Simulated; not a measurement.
**The (100) face of fcc Pb (6-atom slab): surface electronic structure**

Aim: the bands that angle-resolved photoemission would see on the (100) face of fcc Pb (6-atom slab), and the vacuum level. Spin–orbit coupling is left out of the bands unless a step names it.

Calculated with an electronic-structure code; DFT, PBEsol, plane-wave PAW, default files, scalar-relativistic.

### Step 1. The structure

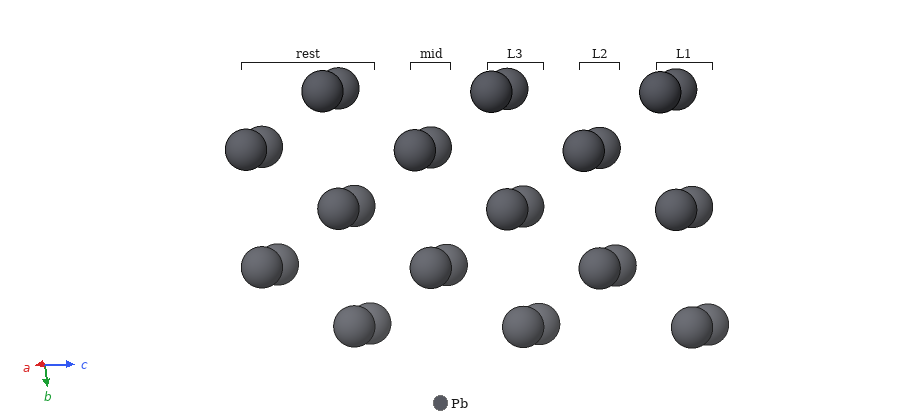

The starting structure, seen from the side, with the c axis across the page (lead dark grey). 1×2×1 cells are drawn. Some periodic images of atoms are drawn too.

The cell holds 6 atoms: 6 Pb. Cell: a = 3.500 Å, b = 4.950 Å, c = 26.375 Å, α = 90.0°, β = 90.0°, γ = 135.0°. It derives from Pb. How the cell was made: stoichiometric; both faces alike. Regions: L1, 1 atom (1 Pb); L2, 1 atom (1 Pb); L3, 1 atom (1 Pb); mid, 1 atom (1 Pb); rest, 2 atoms (2 Pb). Vacuum lies along c.

### Step 2. Relaxing the atoms

The cut or typed positions aren't at rest, and spectra shift with geometry, so the relaxation comes first. 2 atoms are held to stand for the bulk.

File input.yaml:

```yaml
crystal:
  lattice:
    - [3.5002068511, 0.0, 0.0]
    - [-3.5002068511, 3.5002068511, 0.0]
    - [0.0, 0.0, 26.3751]
  atoms:
    - { symbol: Pb, position: [1.0, 1.0, 0.734598163] }
    - { symbol: Pb, position: [1.0, 0.5, 0.640758898] }
    - { symbol: Pb, position: [1.0, 1.0, 0.546919633] }
    - { symbol: Pb, position: [1.0, 0.5, 0.453080367] }
    - { symbol: Pb, position: [1.0, 1.0, 0.359241102] }
    - { symbol: Pb, position: [1.0, 0.5, 0.265401837] }
kpoints:
  mp_grid: { grid: [12, 12, 1] }
scf:
  occupations: { method: fermi_dirac, width: 0.05 }
  n_extra_bands: 8
hamiltonian:
  xc: pbesol
  pseudopotentials: { kind: paw }
output:
  forces: true
  write_potential: true
  volumetric_format: []
relax:
  f_tol: 0.03
  max_steps: 45
  constraints: [{ sites: [2, 3] }]
```

Started as:

```bash
$ dft run input.yaml --threads 4 --pin off --max-ram 10240MiB --backend cpu --events-out ev --progress --plain --runs-dir out
```

Numbers of over 12 decimals in the logs are rounded to 6 here.

The program printed:

```text
scf.n_extra_bands = 8 over 42 filled bands (N_el = 84.0): the run solves 50 bands
Engine: dft, x86_64-unknown-linux-gnu
Pseudopotentials: kind: paw
Pseudopotential: Pb, paw, valence charge 14, recommended cutoff 420 eV (normal), Pb.paw
Functional definition: PBEsol
  exchange = pbesol_x
  correlation = pbesol_c
Crystal: 6 atoms, lattice volume = 323.133 Å³
Basis set: ecut = 420 eV, 6293 PW (Γ), exchange–correlation on 48×72×360 points (8 copies of the dense FFT grid, shifted against one another)
Bands: 50, of which v1, the nominal top of the filled ones, is band 42 counted from 1 (41 counted from 0)
Symmetry: 16 space group operations
Space group: P4/nmm (ITA 129), of the structure as read, at distance tolerance 6.9e-5 Å
k-points: 28 of 144
Non-local potential: Pb, projectors of the file, l = 0: 2, l = 1: 2, l = 2: 2, l = 3: 2
PAW form: soft (Blöchl's): semilocal exchange-correlation on the pseudo side does not see the compensation charge
PAW frozen core: Pb, regenerated for the run's functional, and the local potential with it (the file was generated under x = pbe(κ = 0.804, μ = 0.219515), c = pbe(β = 0.066725))
PAW one-centre angular grid: Pb, 590 points (default); XC on 64 Gauss nodes
Initial density: superposition of atomic densities (neutral atoms: chi_scale 0, normalization atom), corrected by the library's trained network
Initial wavefunctions: pseudopotential atomic-orbital guess
Functional: x = pbesol(κ = 0.804, μ = 0.123457), c = pbesol(β = 0.046)
SCF iter   1: F=—  HF=-70528.927457 eV  |F-HF|=—  |Δ(HF+E_count)|=         —  Δρ=1.83e-3  dr2=3.53e-2  ethr=1.77e-3  ⟨swp⟩=7.3  Hψ=5547  notcnv=0  defer=1
preconditioner: auto → LDOS  [metal: Δε(μ)=0.045 eV  Ē_g=15.652 eV  σ=0.050 eV  W_gap=0.21  n_scr=62 (ndim 8)  ℏωp=18.9 eV  f_vac=0.392  D(μ)=5.01/eV (n_scr^D=14)  β→1.0]
SCF iter   2: F=—  HF=-70528.926437 eV  |F-HF|=—  |Δ(HF+E_count)|=   1.02e-3  Δρ=9.00e-4  dr2=5.43e-3  ethr=4.20e-5  ⟨swp⟩=2.4  Hψ=2906  notcnv=0  defer=36
SCF iter   3: F=—  HF=-70528.925731 eV  |F-HF|=—  |Δ(HF+E_count)|=   7.07e-4  Δρ=4.42e-4  dr2=2.23e-3  ethr=6.46e-6  ⟨swp⟩=2.0  Hψ=2571  notcnv=0  defer=36
SCF iter   4: F=—  HF=-70528.925431 eV  |F-HF|=—  |Δ(HF+E_count)|=   3.00e-4  Δρ=8.02e-5  dr2=6.26e-5  ethr=2.66e-6  ⟨swp⟩=2.2  Hψ=2510  notcnv=0  defer=36
iter 5 did not close the SCF: its close was put off for the readings that it lacked (scf_convergence_deferred on its scf_iter line)
SCF iter   5: F=-70528.925421 eV  HF=-70528.925423 eV  |F-HF|=1.58e-6  |Δ(HF+E_count)|=   8.31e-6  Δρ=2.71e-5  dr2=4.04e-6  ethr=7.45e-8  ⟨swp⟩=2.0  Hψ=2551  notcnv=0  defer=36
SCF iter   6: F=-70528.925423 eV  HF=-70528.925423 eV  |F-HF|=1.72e-7  |Δ(HF+E_count)|=   7.89e-7  Δρ=5.88e-6  dr2=3.47e-7  ethr=4.81e-9  ⟨swp⟩=9.2  Hψ=11930  notcnv=0
SCF 1 converged in 6 iterations: F = -70528.925423 eV  dr2 = 3.47e-7
  greatest PAW one-centre occupation: 0.979 electrons in one spin orbital (limit 2), on the Pb atom at site 5 (counted from 0), in its partial waves of l = 2
relax step   1: F+E_penalty+E_count = -70528.92542325 eV  Δ(F+E_penalty+E_count) = +0.000e0 eV  max|allowed force component| = 3.395e-1 eV/Å  Δτ_max = 0.0000 Å  (6 SCF iters, dr2 threshold 2.25e-5 eV, accepted)
Initial density: handed on by an earlier stage of this run
Initial wavefunctions: those handed on with the density
iter 1 solved again at ethr=2.19e-5 eV; its pass at ethr=3.10e-3 eV (dr2=1.84e-2 eV) is discarded
SCF iter   1: F=—  HF=-70528.990466 eV  |F-HF|=—  |Δ(HF+E_count)|=         —  Δρ=1.03e-3  dr2=1.92e-2  ethr=2.19e-5  ⟨swp⟩=2.0  Hψ=4801  notcnv=0  defer=29
preconditioner: auto → LDOS  [metal: Δε(μ)=0.066 eV  Ē_g=15.723 eV  σ=0.050 eV  W_gap=0.31  n_scr=62 (ndim 8)  ℏωp=18.9 eV  f_vac=0.398  D(μ)=4.55/eV (n_scr^D=12)  β→1.0]
SCF iter   2: F=—  HF=-70528.988137 eV  |F-HF|=—  |Δ(HF+E_count)|=   2.33e-3  Δρ=3.17e-4  dr2=1.86e-3  ethr=2.19e-5  ⟨swp⟩=2.0  Hψ=1497  notcnv=0  defer=29
SCF iter   3: F=—  HF=-70528.988114 eV  |F-HF|=—  |Δ(HF+E_count)|=   2.29e-5  Δρ=2.25e-4  dr2=2.28e-4  ethr=2.21e-6  ⟨swp⟩=2.5  Hψ=2401  notcnv=0  defer=29
SCF iter   4: F=—  HF=-70528.988044 eV  |F-HF|=—  |Δ(HF+E_count)|=   6.99e-5  Δρ=4.45e-5  dr2=1.29e-5  ethr=2.71e-7  ⟨swp⟩=2.0  Hψ=2542  notcnv=0  defer=29
SCF iter   5: F=-70528.988043 eV  HF=-70528.988044 eV  |F-HF|=8.16e-7  |Δ(HF+E_count)|=   2.45e-7  Δρ=1.57e-5  dr2=1.44e-6  ethr=8.58e-9  ⟨swp⟩=12.0  Hψ=13963  notcnv=0
SCF 2 converged in 5 iterations: F = -70528.988043 eV  dr2 = 1.44e-6
  Residual-converged pass: ⟨swp⟩=1.1  Hψ=1514  notcnv=0  max |occ|·‖R‖ = 7.0e-9 eV (tolerance 1.0e-8 eV)  dr2=1.44e-6  dr2_onsite=8.94e-8  max |Δocc| = 8.4e-11
  greatest PAW one-centre occupation: 0.978 electrons in one spin orbital (limit 2), on the Pb atom at site 5 (counted from 0), in its partial waves of l = 2
relax step   2: F+E_penalty+E_count = -70528.98804339 eV  Δ(F+E_penalty+E_count) = -6.262e-2 eV  max|allowed force component| = 1.751e-1 eV/Å  Δτ_max = 0.0795 Å  (5 SCF iters, dr2 threshold 7.20e-6 eV, accepted)
SCF iter   1: F=—  HF=-70528.979788 eV  |F-HF|=—  |Δ(HF+E_count)|=         —  Δρ=2.06e-3  dr2=2.45e-2  ethr=9.54e-4  ⟨swp⟩=6.4  Hψ=4881  notcnv=0  defer=21
preconditioner: auto → LDOS  [metal: Δε(μ)=0.031 eV  Ē_g=15.806 eV  σ=0.050 eV  W_gap=0.15  n_scr=62 (ndim 8)  ℏωp=18.9 eV  f_vac=0.413  D(μ)=3.30/eV (n_scr^D=10)  β→1.0]
SCF iter   2: F=—  HF=-70528.976243 eV  |F-HF|=—  |Δ(HF+E_count)|=   3.55e-3  Δρ=4.83e-4  dr2=1.55e-3  ethr=2.91e-5  ⟨swp⟩=2.6  Hψ=2580  notcnv=0  defer=35
SCF iter   3: F=—  HF=-70528.976350 eV  |F-HF|=—  |Δ(HF+E_count)|=   1.07e-4  Δρ=4.15e-4  dr2=1.71e-3  ethr=1.85e-6  ⟨swp⟩=2.0  Hψ=2573  notcnv=0  defer=35
SCF iter   4: F=—  HF=-70528.976094 eV  |F-HF|=—  |Δ(HF+E_count)|=   2.56e-4  Δρ=4.14e-5  dr2=9.32e-6  ethr=1.85e-6  ⟨swp⟩=2.1  Hψ=2515  notcnv=0  defer=35
SCF iter   5: F=—  HF=-70528.976094 eV  |F-HF|=—  |Δ(HF+E_count)|=   6.66e-8  Δρ=2.88e-5  dr2=3.95e-6  ethr=2.28e-9  ⟨swp⟩=12.4  Hψ=15282  notcnv=0
SCF iter   6: F=-70528.976093 eV  HF=-70528.976093 eV  |F-HF|=1.45e-8  |Δ(HF+E_count)|=   8.58e-7  Δρ=3.58e-6  dr2=5.43e-8  ethr=2.28e-9  ⟨swp⟩=11.1  Hψ=12545  notcnv=0
SCF 3 converged in 6 iterations: F = -70528.976093 eV  dr2 = 5.43e-8
  greatest PAW one-centre occupation: 0.978 electrons in one spin orbital (limit 2), on the Pb atom at site 3 (counted from 0), in its partial waves of l = 2
relax step   3: F+E_penalty+E_count = -70528.97609268 eV  Δ(F+E_penalty+E_count) = +1.195e-2 eV  max|allowed force component| = 2.909e-1 eV/Å  Δτ_max = 0.1924 Å  (6 SCF iters, dr2 threshold 1.92e-6 eV, rejected (line search))
SCF iter   1: F=—  HF=-70529.006051 eV  |F-HF|=—  |Δ(HF+E_count)|=         —  Δρ=1.90e-3  dr2=3.92e-2  ethr=2.07e-4  ⟨swp⟩=7.5  Hψ=4850  notcnv=0  defer=27
preconditioner: auto → LDOS  [metal: Δε(μ)=0.051 eV  Ē_g=15.722 eV  σ=0.050 eV  W_gap=0.25  n_scr=62 (ndim 8)  ℏωp=18.9 eV  f_vac=0.402  D(μ)=3.50/eV (n_scr^D=10)  β→1.0]
SCF iter   2: F=—  HF=-70529.002804 eV  |F-HF|=—  |Δ(HF+E_count)|=   3.25e-3  Δρ=5.51e-4  dr2=2.39e-3  ethr=4.67e-5  ⟨swp⟩=1.4  Hψ=1642  notcnv=0  defer=34
SCF iter   3: F=—  HF=-70529.002790 eV  |F-HF|=—  |Δ(HF+E_count)|=   1.33e-5  Δρ=4.14e-4  dr2=1.09e-3  ethr=2.85e-6  ⟨swp⟩=2.1  Hψ=2573  notcnv=0  defer=34
SCF iter   4: F=—  HF=-70529.002534 eV  |F-HF|=—  |Δ(HF+E_count)|=   2.57e-4  Δρ=4.06e-5  dr2=1.11e-5  ethr=1.29e-6  ⟨swp⟩=2.2  Hψ=2389  notcnv=0  defer=34
SCF iter   5: F=—  HF=-70529.002575 eV  |F-HF|=—  |Δ(HF+E_count)|=   4.13e-5  Δρ=1.72e-5  dr2=1.49e-6  ethr=1.32e-8  ⟨swp⟩=2.1  Hψ=2613  notcnv=0  defer=34
SCF iter   6: F=-70529.002575 eV  HF=-70529.002575 eV  |F-HF|=1.07e-8  |Δ(HF+E_count)|=   1.89e-7  Δρ=2.92e-6  dr2=4.92e-8  ethr=1.19e-10  ⟨swp⟩=9.1  Hψ=12168  notcnv=0
SCF 4 converged in 6 iterations: F = -70529.002575 eV  dr2 = 4.92e-8
relax step   4: F+E_penalty+E_count = -70529.00257460 eV  Δ(F+E_penalty+E_count) = -1.453e-2 eV  max|allowed force component| = 5.145e-2 eV/Å  Δτ_max = 0.0543 Å  (6 SCF iters, accepted)
SCF iter   1: F=—  HF=-70529.006158 eV  |F-HF|=—  |Δ(HF+E_count)|=         —  Δρ=8.83e-4  dr2=1.40e-2  ethr=9.99e-5  ⟨swp⟩=5.6  Hψ=3901  notcnv=0  defer=34
preconditioner: auto → LDOS  [metal: Δε(μ)=0.026 eV  Ē_g=15.751 eV  σ=0.050 eV  W_gap=0.13  n_scr=62 (ndim 8)  ℏωp=18.9 eV  f_vac=0.406  D(μ)=3.58/eV (n_scr^D=10)  β→1.0]
SCF iter   2: F=—  HF=-70529.005149 eV  |F-HF|=—  |Δ(HF+E_count)|=   1.01e-3  Δρ=2.89e-4  dr2=7.46e-4  ethr=1.67e-5  ⟨swp⟩=1.1  Hψ=1629  notcnv=0  defer=34
SCF iter   3: F=—  HF=-70529.005144 eV  |F-HF|=—  |Δ(HF+E_count)|=   4.31e-6  Δρ=2.28e-4  dr2=3.75e-4  ethr=8.88e-7  ⟨swp⟩=2.0  Hψ=2544  notcnv=0  defer=34
SCF iter   4: F=—  HF=-70529.005062 eV  |F-HF|=—  |Δ(HF+E_count)|=   8.22e-5  Δρ=2.33e-5  dr2=5.17e-6  ethr=4.46e-7  ⟨swp⟩=2.0  Hψ=2434  notcnv=0  defer=34
SCF iter   5: F=—  HF=-70529.005104 eV  |F-HF|=—  |Δ(HF+E_count)|=   4.17e-5  Δρ=7.21e-6  dr2=2.45e-7  ethr=6.15e-9  ⟨swp⟩=2.1  Hψ=2335  notcnv=0  defer=34
SCF iter   6: F=-70529.005104 eV  HF=-70529.005104 eV  |F-HF|=8.73e-11  |Δ(HF+E_count)|=   6.81e-9  Δρ=1.37e-6  dr2=5.59e-9  ethr=1.19e-10  ⟨swp⟩=10.2  Hψ=11363  notcnv=0
SCF 5 converged in 6 iterations: F = -70529.005104 eV  dr2 = 5.59e-9
relax step   5: F+E_penalty+E_count = -70529.00510388 eV  Δ(F+E_penalty+E_count) = -2.529e-3 eV  max|allowed force component| = 6.107e-3 eV/Å  Δτ_max = 0.0533 Å  (6 SCF iters, accepted)
NSCF: frozen V_eff on 28 k-points
the band table was solved once a step of the walk had ended and its energy, with any forces and stress, was formed, with the checks that follow a solve (6498 applications of the Hamiltonian). They found nothing against the state; the energy, forces and stress were not computed again (output.eigenvalues in the input reference)
WARN: The output density's exchange-correlation potential varies sharply where the density is thin. Do not read a vacuum level from v_tot or v_xc, or from such a field of the output density. On a cell that repeats whose density bears no net charge and no dipole along the vacuum's axis use v_es (v_loc + v_h of the components); under efield.dipole_correction with no amplitude use v_es + v_field, which holds any externa [...]
SCF converged after 6 iterations
Free energy (F): -70529.005104 eV
Harris-Foulkes:  -70529.005104 eV  (|F-HF|=8.73e-11)
Internal energy: -70528.975572 eV  (E = F + TS)
E sigma→0 (E₀):  -70528.990338 eV
Entropy (-TS):   -0.029532 eV (-4.922 meV/atom)
Fermi energy:    4.426904 eV
--- Per-component energies (eV) ---
  E_band       = -766.679508
  E_kinetic    = 1734.563857
  E_local      = -52685.714552  (includes V_loc(G=0)·N_el)
  E_nonlocal   = 2109.628829
  E_hartree    = 25441.286382
  E_xc         = -1313.788817
  E_vxc        = -796.028620  (∫ρ·V_xc dr)
  E_paw        = -61533.438734  (= ΣΔE_a)
  E_vpaw       = -2011.703477  (= ΣTr[D̂ρ^β])
  E_aug_tail   = 0.000287  (compensation charges beyond the density's cutoff)
  E_ewald      = 15718.114476
  E_core_change = 0.372700  (= ΣΔE_core)
  E_smearing   = -0.029532  (= −TS)
  E_closure    = -0.000000  (closes the sum)
  Σ components = -70529.005104   (vs F -70529.005104, Δ=0.00e0)
--- Forces (eV/Å), atoms counted from 1 ---
  atom   1  Pb     0.00000000     0.00000000    -0.00059557
  atom   2  Pb     0.00000000     0.00000000     0.00610676
  atom   3  Pb     0.00000000     0.00000000    -0.13638183
  atom   4  Pb     0.00000000     0.00000000     0.13638183
  atom   5  Pb     0.00000000     0.00000000    -0.00610676
  atom   6  Pb     0.00000000     0.00000000     0.00059557
  max |Σ_I F_I| component: 6.07e-18 eV/Å
--- Band table (eV; the first three rows and the last of 28) ---
  k-point 0: bands = [... 38 lower, 4.7523, 6.5108, 6.5326, 6.5326, 6.9096, 6.9096, 7.7061, 7.7894, ... 4 higher]
  k-point 1: bands = [... 38 lower, 4.5075, 5.6468, 6.0185, 6.4070, 6.6376, 7.0104, 7.3284, 7.6350, ... 4 higher]
  k-point 2: bands = [... 38 lower, 3.6282, 4.2342, 4.9653, 5.5212, 6.4333, 6.9481, 7.2075, 7.3074, ... 4 higher]
  k-point 27: bands = [... 38 lower, 1.5980, 1.5980, 2.4633, 2.4633, 3.8428, 3.8428, 4.8739, 4.8739, ... 4 higher]
--- Relaxed structure (5 steps of the walk, 4 accepted, 0 SCFs on fresh bases) ---
  F+E_penalty+E_count = -70529.00510388 eV   max|allowed force component| = 6.107e-3 eV/Å
  atoms:
    - { symbol: Pb, position: [1.0, 1.0, 0.728139] }
    - { symbol: Pb, position: [1.0, 0.5, 0.642723] }
    - { symbol: Pb, position: [1.0, 1.0, 0.546919633] }
    - { symbol: Pb, position: [1.0, 0.5, 0.453080] }
    - { symbol: Pb, position: [1.0, 1.0, 0.357277] }
    - { symbol: Pb, position: [1.0, 0.5, 0.271861] }
```

Elapsed: 20 s, on 4 threads of Intel Xeon Platinum 8488C (Sapphire Rapids), shared host; peak memory 1 GiB.

Relaxation path:

```
step  energy less that of the first step (eV)  largest force component (eV/Å)
   1                                   0.0000                          0.3395
   2                                  -0.0626                          0.1751
   3                                  -0.0507                          0.2909
   4                                  -0.0772                          0.0515
   5                                  -0.0797                          0.0061
```

Relaxation step 3 was tried and not accepted.

Forces are held to the 16 operations that the run works with; a distortion that breaks them can't arise in this run.

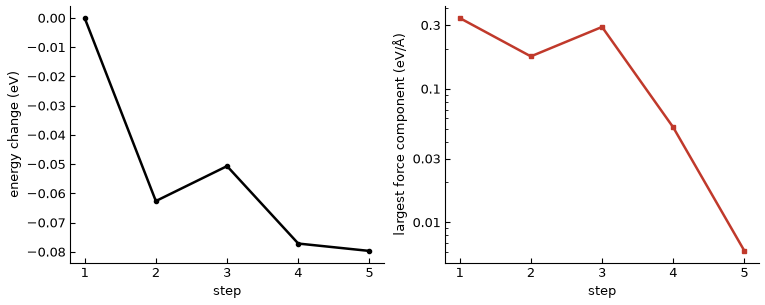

Energy and largest force along the relaxation.

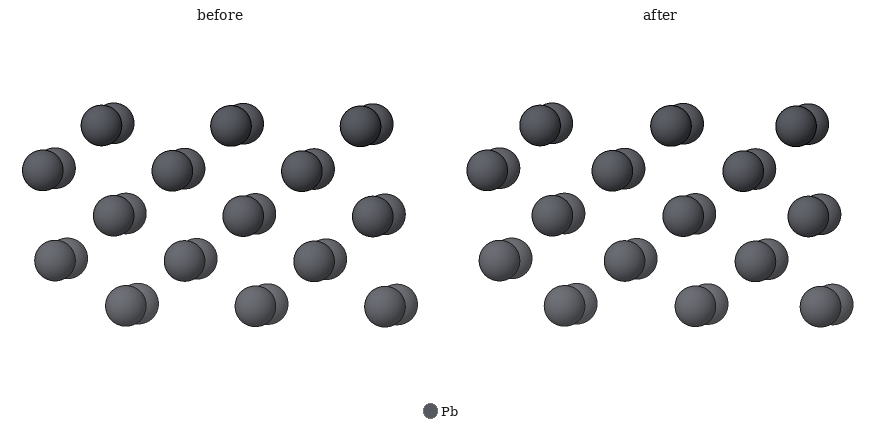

Before and after, at one scale.

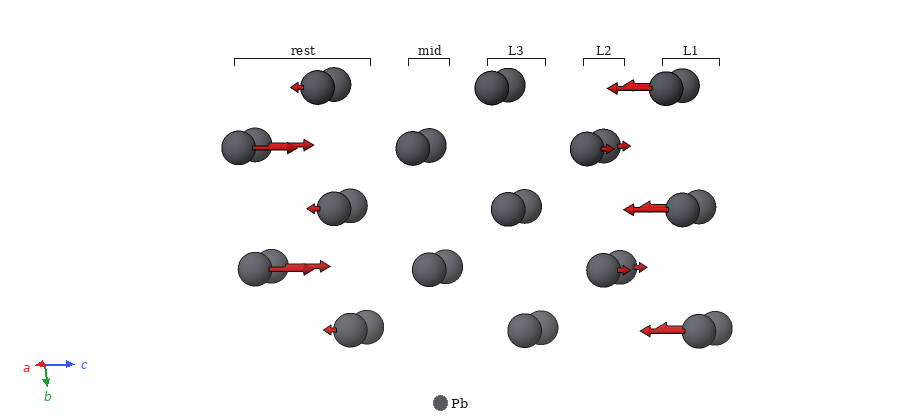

Displacements in the relaxation, exaggerated; the longest in the cell stands for 0.17 Å. 1×2×1 cells are drawn. Some periodic images of atoms are drawn too.

The atoms that moved most (Å):

| atom | dx | dy | dz | length |
| --- | --- | --- | --- | --- |
| Pb1 | 0.000 | 0.000 | -0.170 | 0.170 |
| Pb6 | 0.000 | 0.000 | 0.170 | 0.170 |
| Pb5 | 0.000 | 0.000 | -0.052 | 0.052 |
| Pb2 | 0.000 | 0.000 | 0.052 | 0.052 |

Numbers from this step:

- free energy: -70529.0051 eV
- energy at zero smearing: -70528.9903 eV
- smearing term TS: 0.02953 eV
- Fermi energy: 4.427 eV
- symmetry operations: 16
- work function, upper face: 3.836 eV
- work function, lower face: 3.836 eV

The relaxation ends 13 meV an atom lower, with a largest force component of 0.0061 eV/Å on the free atoms.

[end of part 1 of 2]

[Logs are printed without paths, hosts, clocks, repeated set-up lines and the standing remarks that a program may print on its own settings, such as how far it seeks lower states.]

[Hosts, paths, dates, database ids (printed as entryN), source tags and the programs' standing remarks are cut or masked in the printed files.]

[Maps of the electrostatic potential energy from the program leave out the sawtooth potential of an applied field or a dipole correction, so their vacuum need not be flat; work functions include it.]
